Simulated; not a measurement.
# Preparing SnO2 (P4_2/mnm) as a host crystal

Aim: the runs on the perfect crystal SnO2 (P4_2/mnm) that a defect calculation needs first.

Program: an electronic-structure code. Level of theory: plane-wave PAW DFT, PBEsol; relaxation of the host's cell and atoms; PAW set soft_1, in the first sound run; inputs show where later runs differ. Results are calculated unless marked as measured.

## Step 1: Starting point

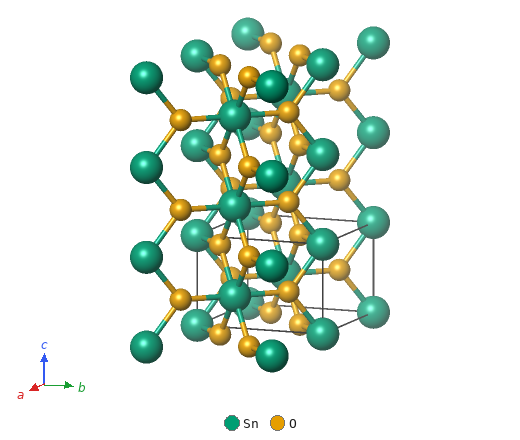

The starting structure, seen slightly off an axis (tin teal, oxygen orange). 2×1×3 cells are drawn. Some periodic images of atoms are drawn too.

## Step 2: Host cell relaxation

Lattice and positions are set free, within the symmetry that the program keeps.

File cell/input.yaml:

```yaml
crystal:
  lattice:
    - [4.764818, 0.0, 0.0]
    - [0.0, 4.764818, 0.0]
    - [0.0, 0.0, 3.2074998]
  atoms:
    - { symbol: Sn, position: [0.5, 0.5, 0.5] }
    - { symbol: Sn, position: [0.0, 0.0, 0.0] }
    - { symbol: O, position: [0.1940277, 0.8059723, 0.5] }
    - { symbol: O, position: [0.8059723, 0.1940277, 0.5] }
    - { symbol: O, position: [0.3059723, 0.3059723, 0.0] }
    - { symbol: O, position: [0.6940277, 0.6940277, 0.0] }
basis:
  ecutwfc: 420
  xc_grid: 2
hamiltonian:
  xc: pbesol
  pseudopotentials: { kind: paw, paw: { folder: soft_1 }, xc_functional: pbe }
kpoints:
  mp_grid: { grid: [6, 6, 9] }
scf:
  occupations: { method: fixed }
  max_iter: 100
relax:
  f_tol: 0.005
  max_steps: 60
  cell: {}
output:
  forces: true
  stress: true
checkpoint:
  write: "../cell.run"
  compress: false
  write_wavefunctions: false
  write_every: 100000
```

Launch:

```sh
> dft run input.yaml --threads 32 --pin off --max-ram 84787MiB --backend cuda --events-out ev --progress --plain --runs-dir out --max-vram 78GiB
```

Numbers of over 12 decimals in the logs are rounded to 6 here.

The program printed:

```text
[... repeated set-up lines and file paths are left out, and long positions are rounded to six places ...]
Engine: dft, aarch64-unknown-linux-gnu
Pseudopotentials: kind: paw
Pseudopotential: Sn, paw, valence charge 14, recommended cutoff 420 eV (normal), soft_1/Sn.paw
Pseudopotential: O, paw, valence charge 6, recommended cutoff 420 eV (normal), soft_1/O.paw
Functional definition: PBEsol
  exchange = pbesol_x
  correlation = pbesol_c
[...]
Crystal: 6 atoms, lattice volume = 72.821 Å³
Basis set: ecut = 420 eV, 1435 PW (Γ), exchange–correlation on 64×64×48 points (8 copies of the dense FFT grid, shifted against one another)
Bands: 32, of which v1, the nominal top of the filled ones, is band 26 counted from 1 (25 counted from 0)
Symmetry: 16 space group operations
Space group: P42/mnm (ITA 136), of the structure as read, at distance tolerance 4.2e-5 Å
k-points: 50 of 324
Non-local potential: Sn, projectors of the file, l = 0: 2, l = 1: 2, l = 2: 2, l = 3: 1
Non-local potential: O, projectors of the file, l = 0: 2, l = 1: 2, l = 2: 1
PAW form: soft (Blöchl's): semilocal exchange-correlation on the pseudo side does not see the compensation charge
PAW frozen core: Sn, regenerated for the run's functional, and the local potential with it (the file was generated under x = pbe(κ = 0.804, μ = 0.219515), c = pbe(β = 0.066725))
PAW frozen core: O, regenerated for the run's functional, and the local potential with it (the file was generated under x = pbe(κ = 0.804, μ = 0.219515), c = pbe(β = 0.066725))
PAW one-centre angular grid: Sn, 590 points (default); XC on 64 Gauss nodes
PAW one-centre angular grid: O, 110 points (default); XC on 64 Gauss nodes
Initial density: superposition of atomic densities (chi_scale 0.1, normalization cell, long waves kept (reshape's long-wave potential 0.00 eV rms))
Initial wavefunctions: pseudopotential atomic-orbital guess
[...]
Functional: x = pbesol(κ = 0.804, μ = 0.123457), c = pbesol(β = 0.046)
SCF iter   1: F=—  HF=-14143.802544 eV  |Δ(HF+E_count)|=         —  Δρ=6.92e-2  dr2=2.57e0  Hψ=6253
preconditioner: auto → Resta (q_TF=auto, 2.579 Å⁻¹)  ε∞=3.5  [insulator: Δε(μ)=1.325 eV  Ē_g=19.864 eV  n_scr=18 (ndim 8)  ℏωp=31.4 eV  f_vac=0.000  ε∞_Penn≈3.5]
SCF iter   2: F=—  HF=-14143.302944 eV  |Δ(HF+E_count)|=   5.00e-1  Δρ=3.50e-2  dr2=4.57e-1  Hψ=3383
SCF iter   3: F=—  HF=-14143.241614 eV  |Δ(HF+E_count)|=   6.13e-2  Δρ=1.03e-2  dr2=7.14e-2  Hψ=2375
automatic band count: iteration 3 solves 30 bands in place of 32: the levels show a gap, and the empty bands left out lie too high to hold charge; the band table lists the bands solved (type scf.n_extra_bands for more)
SCF iter   4: F=—  HF=-14143.235077 eV  |Δ(HF+E_count)|=   6.54e-3  Δρ=1.92e-3  dr2=2.06e-3  Hψ=2158
[...]
SCF iter   8: F=-14143.236967 eV  HF=-14143.236967 eV  |Δ(HF+E_count)|=   1.22e-7  Δρ=2.34e-6  dr2=3.57e-9  Hψ=5650
SCF 1 converged in 8 iterations: F = -14143.236967 eV  dr2 = 3.57e-9
  greatest PAW one-centre occupation: 0.997 electrons in one spin orbital (limit 2), on the Sn atom at site 0 (counted from 0), in its partial waves of l = 2
relax step   1: F+E_penalty+E_count = -14143.23696716 eV  Δ(F+E_penalty+E_count) = +0.000e0 eV  max|allowed force component| = 2.593e-2 eV/Å  Δτ_max = 0.0000 Å  P = +0.508 GPa  Ω = 72.821 Å³  (8 SCF iters, dr2 threshold 1.00e-7 eV, accepted)
[... the SCF cycles and remarks between the steps are left out from here to the last step ...]
relax step   2: F+E_penalty+E_count = -14143.23694322 eV  Δ(F+E_penalty+E_count) = +2.394e-5 eV  max|allowed force component| = 5.616e-3 eV/Å  Δτ_max = 0.0027 Å  P = +0.022 GPa  Ω = 72.990 Å³  energy of the carried Pulay correction = -4.132e-4 eV  (4 SCF iters, dr2 threshold 6.00e-7 eV, accepted)
relax step   3: F+E_penalty+E_count = -14143.23698640 eV  Δ(F+E_penalty+E_count) = -4.319e-5 eV  max|allowed force component| = 4.621e-3 eV/Å  Δτ_max = 0.0008 Å  P = -0.002 GPa  Ω = 73.008 Å³  energy of the carried Pulay correction = -4.569e-4 eV  (3 SCF iters, dr2 threshold 9.94e-8 eV, accepted)
relax step   4: F+E_penalty+E_count = -14143.23698161 eV  Δ(F+E_penalty+E_count) = +4.791e-6 eV  max|allowed force component| = 2.709e-3 eV/Å  Δτ_max = 0.0001 Å  P = -0.003 GPa  Ω = 73.013 Å³  energy of the carried Pulay correction = -4.695e-4 eV  (3 SCF iters, dr2 threshold 1.13e-8 eV, accepted)
[...]
iter 1 solved again at ethr=2.30e-8 eV; its pass at ethr=3.10e-3 eV (dr2=1.20e-5 eV) is discarded
SCF iter   1: F=—  HF=-14143.237307 eV  |Δ(HF+E_count)|=         —  Δρ=3.16e-5  dr2=4.72e-8  Hψ=11182
[...]
SCF iter   2: F=—  HF=-14143.237446 eV  |Δ(HF+E_count)|=   1.40e-4  Δρ=1.56e-5  dr2=1.09e-8  Hψ=2932
SCF iter   3: F=—  HF=-14143.237447 eV  |Δ(HF+E_count)|=   7.71e-7  Δρ=3.50e-6  dr2=7.31e-10  Hψ=1996
SCF iter   4: F=-14143.237447 eV  HF=-14143.237447 eV  |Δ(HF+E_count)|=   3.44e-8  Δρ=2.71e-7  dr2=2.52e-11  Hψ=10097
SCF 5 converged in 4 iterations: F = -14143.237447 eV  dr2 = 2.52e-11
relax step   5: F+E_penalty+E_count = -14143.23744719 eV  Δ(F+E_penalty+E_count) = -4.656e-4 eV  max|allowed force component| = 2.716e-3 eV/Å  Δτ_max = 0.0000 Å  P = +0.011 GPa  Ω = 73.013 Å³  stress off target by 3.40e-2 GPa  SCF on the basis re-selected at this cell (its energy is not comparable with the rows above)  (4 SCF iters)
basis re-selected at this cell: Δ(F+E_penalty+E_count) = -4.656e-4 eV, ΔP = +0.013 GPa vs the last step (what re-selecting the basis moved, of the pressure what is left beyond the Pulay correction that the steps carried, after the strain that the cell walked [...]
SCF converged after 4 iterations
Free energy (F): -14143.237447 eV
Harris-Foulkes:  -14143.237447 eV  (|F-HF|=1.07e-10)
Internal energy: -14143.237447 eV  (E = F + TS)
E sigma→0 (E₀):  -14143.237447 eV
Fermi energy:    9.130906 eV
--- Per-component energies (eV) ---
  E_band       = -133.811509
  E_kinetic    = 1015.120365
  E_local      = -3198.456364  (includes V_loc(G=0)·N_el)
  E_nonlocal   = 505.972971
  E_hartree    = 1449.202269
  E_xc         = -530.120326
  E_vxc        = -521.862761  (∫ρ·V_xc dr)
  E_paw        = -9229.311581  (= ΣΔE_a)
  E_vpaw       = -832.994282  (= ΣTr[D̂ρ^β])
  E_aug_tail   = 0.003906  (compensation charges beyond the density's cutoff)
  E_ewald      = -4156.359518
  E_core_change = 0.710831  (= ΣΔE_core)
  E_smearing   = -0.000000  (= −TS)
  E_closure    = -0.000000  (closes the sum)
  Σ components = -14143.237447   (vs F -14143.237447, Δ=0.00e0)
--- Forces (eV/Å), atoms counted from 1 ---
  atom   1  Sn     0.00000000     0.00000000     0.00000000
  atom   2  Sn     0.00000000     0.00000000     0.00000000
  atom   3  O     -0.00271553     0.00271553     0.00000000
  atom   4  O      0.00271553    -0.00271553     0.00000000
  atom   5  O      0.00271553     0.00271553     0.00000000
  atom   6  O     -0.00271553    -0.00271553     0.00000000
  max |Σ_I F_I| component: 1.73e-18 eV/Å
--- Stress (GPa, compression-positive) ---
        0.033016       0.000000       0.000000
        0.000000       0.033016       0.000000
        0.000000       0.000000      -0.034006
  P = ⅓ Tr σ = 0.0107 GPa (0.107 kbar)
--- Band table (eV; the first three rows and the last of 50) ---
  k-point 0: bands = ["-11.8868", "-11.1467", "-10.8980", "-10.8743", "-10.8743", "-10.7984", "-10.7537", "-10.6698", "-10.6413", [... rest cut ...]
  k-point 1: bands = ["-11.8302", "-11.0793", "-10.9864", "-10.9864", "-10.8765", "-10.8087", "-10.7490", "-10.6702", "-10.6574", [... rest cut ...]
--- Relaxed structure (4 steps of the walk, 4 accepted, 1 SCFs on fresh bases) ---
  F+E_penalty+E_count = -14143.23744719 eV   max|allowed force component| = 2.716e-3 eV/Å   (the final SCF, on the basis selected at the relaxed cell)
  cell:  # Å, volume = 73.0131 Å³
    - [4.767812, 0, 0.0]
    - [0, 4.767812, 0.0]
    - [0.0, 0.0, 3.211903]
  atoms:
    - { symbol: Sn, position: [0.500000, 0.500000, 0.500000] }
    - { symbol: Sn, position: [0, 0, 0.0] }
    - { symbol: O, position: [0.193728, 0.806272, 0.500000] }
    - { symbol: O, position: [0.806272, 0.193728, 0.500000] }
    - { symbol: O, position: [0.306272, 0.306272, 0.0] }
    - { symbol: O, position: [0.693728, 0.693728, 0.0] }
```

Run time: 3 s. Hardware: 1 × NVIDIA GB200 with 32 threads of Arm Neoverse V2, shared host; peak memory 1 GiB; 8.7 s of CPU time.

Step by step:

```csv
step,energy less that of the first step (eV),largest force component (eV/Å),pressure (GPa),volume (Å³)
1,0.0000,0.0259,0.51,72.82
2,0.0000,0.0056,0.02,72.99
3,0.0000,0.0046,0.00,73.01
4,0.0000,0.0027,0.00,73.01
5*,-0.0005,0.0027,0.01,73.01
```

Relaxation steps marked * repeat the geometry before them on a plane-wave basis chosen anew for their cell, so energy and pressure can jump there.

The run keeps the 16 symmetry operations that it works with, so distortions that break them were not tested.

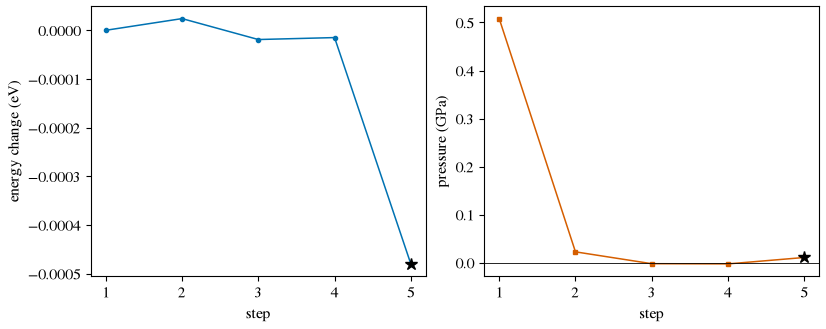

Energy and pressure along the relaxation. Stars mark steps on a basis chosen anew.

```csv
"conventional cell, symmetrised",before,after,change
a (Å),4.765,4.768,+0.1 %
b (Å),4.765,4.768,+0.1 %
c (Å),3.207,3.212,+0.1 %
volume (Å³/atom),12.14,12.17,+0.3 %
```

The relaxed structure:

```xyz
6
Lattice="4.7678 0.0000 0.0000 0.0000 4.7678 0.0000 0.0000 0.0000 3.2119" Properties=species:S:1:pos:R:3 pbc="T T T"
Sn    2.3839    2.3839    1.6060
Sn    0.0000    0.0000    0.0000
O     0.9237    3.8441    1.6060
O     3.8441    0.9237    1.6060
O     1.4602    1.4602    0.0000
O     3.3076    3.3076    0.0000
```

Numbers from this step:

| Quantity | Value |
| --- | --- |
| pressure | 0.01068 GPa |

The cell grew by 0.3 % in volume.

## Step 3: Dielectric tensors of the host

The response to a uniform electric field gives the electronic dielectric tensor.

This step: plane-wave PAW DFPT, PBEsol; dielectric tensors, Born charges and zone-centre modes of the host; PAW set soft_1.

File eps/input.yaml:

```yaml
crystal:
  lattice:
    - [4.7678118222, 0.0, 0.0]
    - [0.0, 4.7678118222, 0.0]
    - [0.0, 0.0, 3.2119026566]
  atoms:
    - { symbol: Sn, position: [0.5, 0.5, 0.5] }
    - { symbol: Sn, position: [0.0, 0.0, 0.0] }
    - { symbol: O, position: [0.193727843, 0.806272157, 0.5] }
    - { symbol: O, position: [0.806272157, 0.193727843, 0.5] }
    - { symbol: O, position: [0.306272157, 0.306272157, 0.0] }
    - { symbol: O, position: [0.693727843, 0.693727843, 0.0] }
basis:
  ecutwfc: 420
hamiltonian:
  xc: pbesol
  pseudopotentials: { kind: paw, paw: { folder: soft_1 }, xc_functional: pbe }
kpoints:
  mp_grid: { grid: [5, 5, 7] }
scf:
  occupations: { method: fixed }
  max_iter: 100
phonons:
  method: dfpt
  dielectric: true
  rigid_motions: translations
```

The program printed:

```text
[...]
Crystal: 6 atoms, lattice volume = 73.013 Å³
Basis set: ecut = 420 eV, 1435 PW (Γ), exchange–correlation on 64×64×48 points (8 copies of the dense FFT grid, shifted against one another)
Bands: 32, of which v1, the nominal top of the filled ones, is band 26 counted from 1 (25 counted from 0)
Symmetry: 16 space group operations
k-points: 88 of 175 (irreducible under 1 space group operation, time reversal used)
[...]
SCF iter   1: F=—  HF=-14143.798405 eV  |Δ(HF+E_count)|=         —  Δρ=6.90e-2  dr2=2.55e0  Hψ=10900
[...]
SCF iter   2: F=—  HF=-14143.303003 eV  |Δ(HF+E_count)|=   4.95e-1  Δρ=3.49e-2  dr2=4.57e-1  Hψ=5946
[...]
SCF iter  10: F=-14143.237194 eV  HF=-14143.237194 eV  |Δ(HF+E_count)|=  9.46e-11  Δρ=7.13e-8  dr2=1.97e-12  Hψ=19266
SCF 1 converged in 10 iterations: F = -14143.237194 eV  dr2 = 1.97e-12
[...]
the response reads at least the filled bands of the reference SCF and the lowest empty band at each k-point, and that SCF's band table does not vouch for those bands. The notice of the band table in this run's record says why
[...]
NSCF: frozen V_eff on 1 k-points
[...]
NSCF: frozen V_eff on 24 k-points, pencils in batches of 32, up to order 128
[...]
DFPT response loops at q = (0, 0, 0) (fractional): preconditioner auto → Resta (q_TF=auto, 2.578 Å⁻¹)  ε∞=8.1 (no band partly filled); β = 1.00, the filter's whole step (`scf.mixing.beta` (0.50) is not read by the response loops at its default; [...]
[...]
DFPT response loops at Γ: preconditioner auto → Resta (q_TF=auto, 2.578 Å⁻¹)  ε∞=8.1 (no band partly filled); β = 1.00, the filter's whole step (`scf.mixing.beta` (0.50) is not read by the response loops at its default; [...]
── the response to a field inside a basis, on 8×8×12 k-points: an SCF that follows is theirs, and a resumed run solves both again ──
[...]
Bands: 27, of which v1, the nominal top of the filled ones, is band 26 counted from 1 (25 counted from 0)
k-points: 60 of 768
[...]
Eigensolver: Dense (60 Hₖ)
[...]
SCF 1 converged in 4 iterations: F = -14143.141844 eV  dr2 = 6.75e-8
[...]
SCF converged after 10 iterations
[...]
--- Phonons (Γ-DFPT): 4 representative perturbations + reference (Σ response iterations 21) ---
  k mesh reduced under 1 symmetry operation, with k and −k counted as one. Each operation leaves every solved perturbation unchanged. A smaller set is not considered because the run solves the response to a homogeneous field
  ASR residual: 2.762e-5 → 0.000e0 eV/Å²; symmetrization residual: 2.592e-10 eV/Å²
  ASR residual per site (eV/Å²): 1.56e-5 1.56e-5 2.76e-5 2.76e-5 2.76e-5 2.76e-5
  Γ frequencies (cm⁻¹): 0.00 0.00 0.00 103.68 143.31 219.69 219.69 271.47 271.47 341.94 447.68 453.43 453.43 545.01 575.67 575.67 607.03 732.51
  ε∞ (high-frequency dielectric tensor):
        4.598334     0.000000     0.000000
        0.000000     4.598334     0.000000
        0.000000     0.000000     4.907023
  ε⁰ (static dielectric tensor: ions relaxed, cell fixed):
       13.480646    -0.000000     0.000000
       -0.000000    13.480646     0.000000
        0.000000     0.000000    10.415323
  ε⁰ − ε∞ (ionic part):
        8.882312    -0.000000     0.000000
       -0.000000     8.882312     0.000000
        0.000000     0.000000     5.508300
  softest optical mode at Γ: 103.68 cm⁻¹; the repairs (sum rule, projections) moved no ω² at Γ by more than (0.73 cm⁻¹)²
  Born effective charges Z* (e; rows j = field, columns β = displacement):
    site 0:
         4.13426   -0.49167    0.00000
        -0.49167    4.13426    0.00000
         0.00000    0.00000    4.54350
    site 1:
         4.13426    0.49167    0.00000
         0.49167    4.13426    0.00000
         0.00000    0.00000    4.54350
    site 2:
        -2.06713    0.75985   -0.00000
         0.75985   -2.06713   -0.00000
        -0.00000   -0.00000   -2.27175
    site 3:
        -2.06713    0.75985   -0.00000
         0.75985   -2.06713   -0.00000
        -0.00000   -0.00000   -2.27175
    site 4:
        -2.06713   -0.75985   -0.00000
        -0.75985   -2.06713   -0.00000
        -0.00000   -0.00000   -2.27175
    site 5:
        -2.06713   -0.75985   -0.00000
        -0.75985   -2.06713   -0.00000
        -0.00000   -0.00000   -2.27175
  Z* charge neutrality: 1.131e-2 e pre-enforcement
  solved inside a basis spanned on kpoints, on 8×8×12 k-points, its susceptibility summed on 10×10×14: ε∞ is read to err by 2.6e-2, Z* by 3.2e-2 e (field_mesh: kpoints solves on kpoints); Z* is corrected for what the basis lacks
  optical modes at Γ without the LO–TO term, one row a degenerate level:
      ω (cm⁻¹)  modes    IR ((D/Å)²/amu)
        103.68      1             0.0000
        143.31      1             0.0000
        219.69      2            19.6146
        271.47      2             4.8726
        341.94      1             0.0000
        447.68      1            37.7920
        453.43      2             0.0000
        545.01      1             0.0000
        575.67      2            44.9427
        607.03      1             0.0000
        732.51      1             0.0000
  optical modes at Γ + LO–TO along q̂ = [1.0000, 0.0000, 0.0000]:
      ω (cm⁻¹)  modes    IR ((D/Å)²/amu)
        103.68      1             0.0000
        143.31      1             0.0000
[...]
optical modes at Γ + LO–TO along q̂ = [0.0000, 1.0000, 0.0000]:
      ω (cm⁻¹)  modes    IR ((D/Å)²/amu)
[...]
732.51      1             0.0000
  optical modes at Γ + LO–TO along q̂ = [0.0000, 0.0000, 1.0000]:
      ω (cm⁻¹)  modes    IR ((D/Å)²/amu)
        103.68      1             0.0000
        143.31      1             0.0000
        219.69      2            19.6146
        271.47      2             4.8726
        341.94      1             0.0000
        453.43      2             0.0000
        545.01      1             0.0000
        575.67      2            44.9427
        607.03      1             0.0000
        652.23      1            37.7920
        732.51      1             0.0000
```

Elapsed: 12 s, on 1 × NVIDIA GB200 with 32 threads; peak memory 1.9 GiB; 68 s of CPU time.

In the SCF lines HF is the Harris–Foulkes energy and dr2 the Hartree energy of the density residual, in eV; the loop may stop once dr2 is under the threshold and the program's other checks hold. Hψ counts applications of the Hamiltonian.

Electronic dielectric tensor:

```
4.60 0.00 0.00
0.00 4.60 0.00
0.00 0.00 4.91
```

Static dielectric tensor:

```
13.48  0.00  0.00
 0.00 13.48  0.00
 0.00  0.00 10.42
```

The principal values of the electronic dielectric tensor are 4.60, 4.60 and 4.91. The principal values of the static dielectric tensor are 10.42, 13.48 and 13.48.

(Continued in part 2 of 2.)

[Logs are printed without paths, hosts, clocks, repeated set-up lines and the standing remarks that a program may print on its own settings, such as how far it seeks lower states.]

[Hosts, paths, dates, database ids (printed as entryN), source tags and the programs' standing remarks are cut or masked in the printed files.]

[Runs of the host that timed out are not shown.]

[For some hosts the program warned that the k-mesh of the response run may be too coarse for force constants and the static dielectric constant; such warnings are not always shown.]

[The program warned that the k-mesh of a response run behind this text may be too coarse: force constants, and the static dielectric constant and all else formed from them, are not shown converged.]
